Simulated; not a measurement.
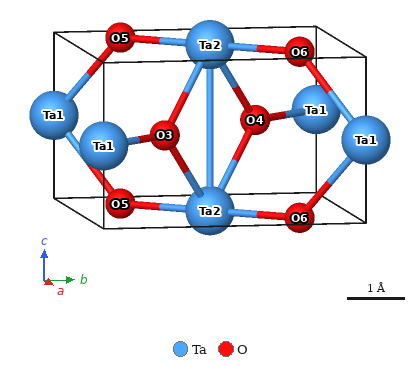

Fig. 1: The input geometry (ball-and-stick view of the cell of the calculation, seen slightly off an axis; atoms are numbered from 1 in the order of the input). Near neighbours in the crystal (not all of them lie inside the picture): Ta has 6 O at 1.91 to 2.04 Å and 2 Ta at 2.94 Å; O has 3 Ta at 1.91 to 2.04 Å.

# TaO2: single-point calculation

The run: single-point calculation of TaO2 (P4₂/mnm, 6 atoms in the cell). Method and program: DFT LDA, scalar-relativistic, plane waves, PAW, PAW set soft_1, no spin polarisation.

The structure derives from a Materials Project entry. Figures and captions count atoms from 1; the log counts them from 0 in places.

What the program printed:
```
Warning: [file] the record states the generating functional pbe (its physics header spells it `PBE`), which answers neither for hamiltonian.xc's functional nor for the lda family's — results may be inconsistent (PPs are generated against a specific XC)
Warning: [file] the record states the generating functional pbe (its physics header spells it `PBE`), which answers neither for hamiltonian.xc's functional nor for the lda family's — results may be inconsistent (PPs are generated against a specific XC)
Engine: dft, aarch64-unknown-linux-gnu
Pseudopotentials: kind: paw
Pseudopotential: Ta, paw, valence charge 13, recommended cutoff 420 eV (normal), [file]
Pseudopotential: O, paw, valence charge 6, recommended cutoff 420 eV (normal), [file]
Functional definition: SPW92
  exchange = slater_x
  correlation = pw_c
Crystal: 6 atoms, lattice volume = 64.746 Å³
Basis set: ecut = 520 eV, 1779 PW (Γ)
Bands: 31, of which v1, the nominal top of the filled ones, is band 25 counted from 1 (24 counted from 0)
Symmetry: 16 space group operations
Space group: P42/mnm (ITA 136), of the structure as read, at distance tolerance 4.0e-5 Å
k-points: 189 of 1600
Non-local potential: Ta, projectors of the file, l = 0: 3, l = 1: 2, l = 2: 2, l = 3: 1
Non-local potential: O, projectors of the file, l = 0: 2, l = 1: 2, l = 2: 1
PAW form: soft (Blöchl's): semilocal exchange-correlation on the pseudo side does not see the compensation charge
PAW frozen core: Ta, regenerated for the run's functional, and the local potential with it (the file was generated under x = pbe(κ = 0.804, μ = 0.2195149727645171), c = pbe(β = 0.06672455060314922))
PAW frozen core: O, regenerated for the run's functional, and the local potential with it (the file was generated under x = pbe(κ = 0.804, μ = 0.2195149727645171), c = pbe(β = 0.06672455060314922))
PAW one-centre angular grid: Ta, 590 points (default); XC on 64 Gauss nodes
PAW one-centre angular grid: O, 110 points (default); XC on 64 Gauss nodes
Initial density: superposition of atomic densities (chi_scale 0.1, normalization cell, long waves kept (reshape's long-wave potential 0.00 eV rms))
Initial wavefunctions: pseudopotential atomic-orbital guess
Functional: x = slater, c = lda
SCF iter   1: F=—  HF=-21593.948991 eV  |F-HF|=—  |Δ(HF+E_count)|=         —  Δρ=5.97e-2  dr2=1.90e0  ethr=3.10e-3  ⟨swp⟩=5.1  Hψ=24846  notcnv=0
preconditioner: auto → Kerker (q_TF=auto, 2.613 Å⁻¹)  [metal: Δε(μ)=0.009 eV  Ē_g=11.883 eV  σ=0.150 eV  W_gap=0.03  n_scr=18 (ndim 8)  ℏωp=26.9 eV  f_vac=0.000  D(μ)=2.51/eV (n_scr^D=18)]
SCF iter   2: F=—  HF=-21593.675466 eV  |F-HF|=—  |Δ(HF+E_count)|=   2.74e-1  Δρ=3.48e-2  dr2=7.57e-1  ethr=3.10e-3  ⟨swp⟩=2.0  Hψ=8248  notcnv=0  defer=149
SCF iter   3: F=—  HF=-21593.435043 eV  |F-HF|=—  |Δ(HF+E_count)|=   2.40e-1  Δρ=8.60e-3  dr2=6.87e-2  ethr=1.51e-3  ⟨swp⟩=3.0  Hψ=11438  notcnv=0  defer=149
SCF iter   4: F=—  HF=-21593.417058 eV  |F-HF|=—  |Δ(HF+E_count)|=   1.80e-2  Δρ=4.77e-3  dr2=1.53e-2  ethr=1.37e-4  ⟨swp⟩=2.1  Hψ=9303  notcnv=0  defer=147
SCF iter   5: F=—  HF=-21593.414594 eV  |F-HF|=—  |Δ(HF+E_count)|=   2.46e-3  Δρ=1.03e-3  dr2=6.15e-4  ethr=3.06e-5  ⟨swp⟩=2.2  Hψ=8357  notcnv=0  defer=147
SCF iter   6: F=—  HF=-21593.414665 eV  |F-HF|=—  |Δ(HF+E_count)|=   7.07e-5  Δρ=2.06e-4  dr2=3.30e-5  ethr=1.23e-6  ⟨swp⟩=2.1  Hψ=8954  notcnv=0  defer=147
SCF iter   7: F=—  HF=-21593.414668 eV  |F-HF|=—  |Δ(HF+E_count)|=   3.22e-6  Δρ=4.46e-5  dr2=1.00e-6  ethr=6.60e-8  ⟨swp⟩=2.0  Hψ=8765  notcnv=0  defer=147
SCF iter   8: F=-21593.414668 eV  HF=-21593.414668 eV  |F-HF|=4.74e-9  |Δ(HF+E_count)|=   1.96e-7  Δρ=6.13e-6  dr2=1.54e-8  ethr=2.00e-10  ⟨swp⟩=14.3  Hψ=42971  notcnv=0
SCF 1 converged in 8 iterations: F = -21593.414668 eV  dr2 = 1.54e-8
  greatest PAW one-centre occupation: 0.999 electrons in one spin orbital (limit 2), on the Ta atom at site 1 (counted from 0), in its partial waves of l = 0
```

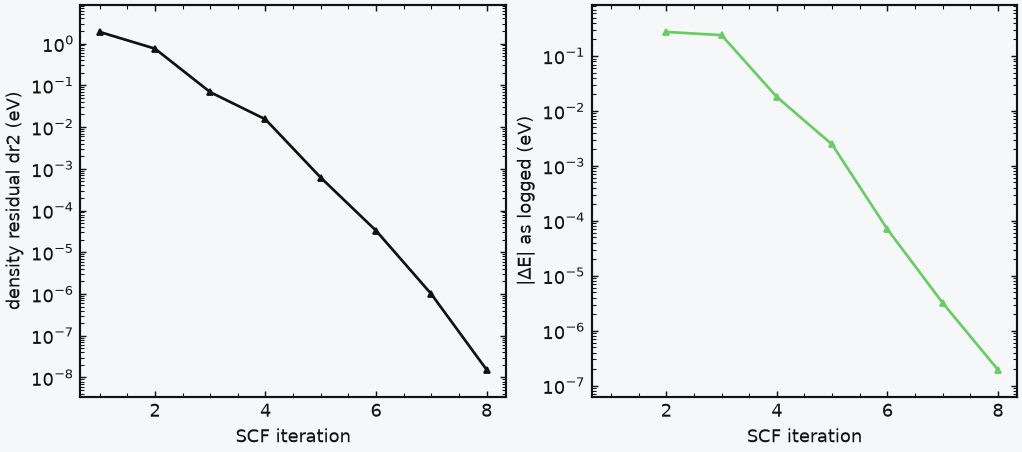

Fig. 2: Convergence of the self-consistent field: density residual dr2 and size of the energy change against the SCF iteration. The residual falls at every step.

```
SCF converged after 8 iterations
Free energy (F): -21593.414668 eV
Harris-Foulkes:  -21593.414668 eV  (|F-HF|=4.74e-9)
Internal energy: -21593.384189 eV  (E = F + TS)
E sigma→0 (E₀):  -21593.399428 eV
Entropy (-TS):   -0.030479 eV (-5.080 meV/atom)
Fermi energy:    15.213556 eV
--- Per-component energies (eV) ---
  E_band       = -285.660686
  E_kinetic    = 1467.456581
  E_local      = -2659.019043  (includes V_loc(G=0)·N_el)
  E_nonlocal   = 211.197059
  E_hartree    = 961.545471
  E_xc         = -919.823840
  E_vxc        = -831.616413  (∫ρ·V_xc dr)
  E_paw        = -16726.261925  (= ΣΔE_a)
  E_vpaw       = -396.772105  (= ΣTr[D̂ρ^β])
  E_aug_tail   = 0.000950  (compensation charges beyond the density's cutoff)
  E_ewald      = -3929.385122
  E_core_change = 0.905680  (= ΣΔE_core)
  E_smearing   = -0.030479  (= −TS)
  E_closure    = 0.000000  (closes the sum)
  Σ components = -21593.414668   (vs F -21593.414668, Δ=0.00e0)
--- Forces (eV/Å), atoms counted from 1 ---
  atom   1  Ta     0.00000000    -0.00000000     0.00000000
  atom   2  Ta    -0.00000000    -0.00000000    -0.00000000
  atom   3  O     -0.84284530     0.84284530     0.00000000
  atom   4  O      0.84284530    -0.84284530    -0.00000000
  atom   5  O     -0.84284530    -0.84284530     0.00000000
  atom   6  O      0.84284530     0.84284530    -0.00000000
  max |Σ_I F_I| component: 2.22e-16 eV/Å
--- Stress (GPa, compression-positive) ---
       27.321890       0.000000       0.000000
        0.000000      27.321890       0.000000
        0.000000       0.000000       2.282338
  P = ⅓ Tr σ = 18.9754 GPa (189.754 kbar)
--- Band table (eV; the first three rows and the last of 189) ---
  k-point 0: bands = ["-54.4072", "-54.3965", "-21.4429", "-21.4429", "-20.9683", "-20.9683", "-20.7744", "-20.7096", "-6.8104", "-5.7697", "-4.2742", "-4.2742", "4.8484", "5.1745", "5.7290", "7.6748", "7.6748", "9.1222", "9.1222", "9.6589", "10.5923", "10.6641", "10.6641", "11.4231", "13.5733", "14.1759", "15.5014", "16.3352", "16.3352", "17.9434", "19.6734"]
  k-point 1: bands = ["-54.4055", "-54.3950", "-21.4380", "-21.4380", "-20.9634", "-20.9634", "-20.8078", "-20.7449", "-6.7577", "-5.7344", "-4.3070", "-4.3070", "4.9352", "5.2374", "5.7779", "7.5824", "7.5824", "9.2306", "9.2306", "9.4863", "10.3991", "10.5961", "10.5961", "11.3836", "13.7157", "14.3292", "15.4958", "16.2996", "16.2996", "18.1051", "19.6111"]
  k-point 2: bands = ["-54.4007", "-54.3908", "-21.4239", "-21.4239", "-20.9495", "-20.9495", "-20.9018", "-20.8443", "-6.6069", "-5.6355", "-4.4005", "-4.4005", "5.1847", "5.4156", "5.9237", "7.3891", "7.3891", "9.0435", "9.4678", "9.4678", "9.9148", "10.3941", "10.3941", "11.2578", "14.0917", "14.7319", "15.4913", "16.2440", "16.2440", "18.5540", "19.4288"]
  k-point 188: bands = ["-54.3604", "-54.3604", "-21.5795", "-21.5795", "-21.3200", "-21.3200", "-20.8347", "-20.8347", "-5.2114", "-5.2114", "-5.0412", "-5.0412", "6.3645", "6.3645", "6.5413", "6.5413", "7.4852", "7.4852", "8.4450", "8.4450", "9.6642", "9.6642", "10.7616", "10.7616", "16.1408", "16.1408", "16.1820", "16.1820", "18.4961", "18.4961", "21.2490"]
```

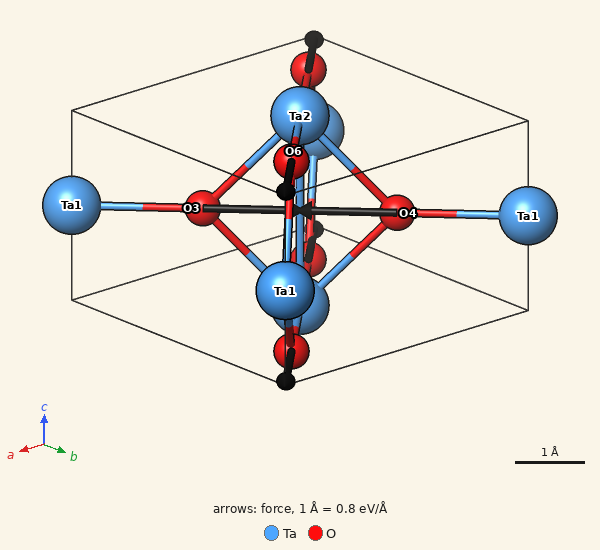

Fig. 3: Forces on the atoms as black arrows (ball-and-stick view of the cell of the calculation, seen at an oblique angle; atoms are numbered from 1 in the order of the input). The largest act on all 4 O atoms (1.19 eV/Å). The geometry is not a stationary point of this energy.

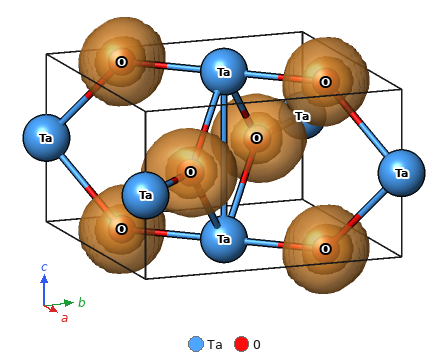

Fig. 4: Isosurface of the electron localisation function at 0.75 (orange), seen slightly off an axis. Core shells and regions of very low density are left out. Sticks mark near contacts. The outline is the cell set on symmetry axes. Values along the shortest contacts: Ta–O (1.91 Å): the ELF peaks at about 0.80 in the valence shell of O, 0.5 Å from its nucleus, and drops to about 0.25 between the two atoms (no shared pair; the contact is polar). Ta–Ta (2.94 Å): the ELF is about 0.20 at the midpoint; no shared electron pair. The fields are those of the smooth PAW valence density.

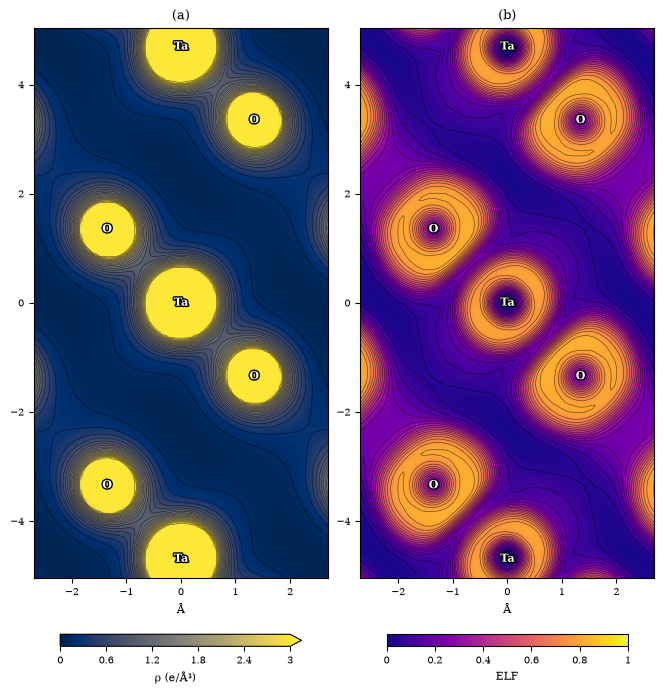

Fig. 5: (a) valence charge density (pseudo); (b) electron localisation function on the (001) plane of the conventional cell. The section cuts through Ta and O sites. Ta–O (1.91 Å): ρ at the midpoint is about 1.1 e/Å³; the ELF peaks at about 0.80 in the valence shell of O, 0.5 Å from its nucleus, and drops to about 0.25 between the two atoms; no shared pair; the contact is polar. Away from the nuclei the density in this plane falls to 0.04 e/Å³ at its lowest. The strong features right at Ta lie inside the PAW spheres (semicore, d or f shells) and say nothing about bonding.

This output came from the following input.

Input:
```yaml
crystal:
  lattice:
    - [4.6932840941, 0.0, 0.0]
    - [0.0, 4.6932840941, 0.0]
    - [0.0, 0.0, 2.9394038281]
  atoms:
    - { symbol: Ta, position: [0.0, 0.0, 0.5] }
    - { symbol: Ta, position: [0.5, 0.5, 0.0] }
    - { symbol: O, position: [0.7128899085, 0.2871100915, 0.5] }
    - { symbol: O, position: [0.2871100915, 0.7128899085, 0.5] }
    - { symbol: O, position: [0.2128899085, 0.2128899085, 0.0] }
    - { symbol: O, position: [0.7871100915, 0.7871100915, 0.0] }
basis:
  ecutwfc: 520.0
kpoints:
  mp_grid: { grid: [10, 10, 16] }
hamiltonian:
  xc: lda
  pseudopotentials: { kind: paw, paw: { folder: soft_1 } }
scf:
  occupations: { method: gaussian, width: 0.15 }
output:
  forces: true
  stress: true
  eigenvalues: true
  write_density: true
  write_potential: true
  elf: true
  volumetric_format: npy
```

Launched with:
```bash
dft run input.yaml --threads 4 --pin off --max-ram 8192MiB --backend cpu --events-out ev --progress --plain --runs-dir out
```

Summary:

```csv
quantity,value
outcome,converged
space group (tolerance 0.01 Å),P4₂/mnm (136)
electrons treated,50
free energy,−21593.4147 eV
Fermi energy,15.214 eV
gap on the k-point mesh,none (metallic)
pressure,18.98 GPa
largest force (length of the vector),1.192 eV/Å
hardware,"4 threads of Arm Neoverse N1, 98 GiB of memory available, shared host"
wall time,19 s (CPU time 75 s)
peak memory,0.63 GiB
```

The program warns: the PAW datasets were made with another functional. Spin–orbit coupling is left out, which matters for Ta.
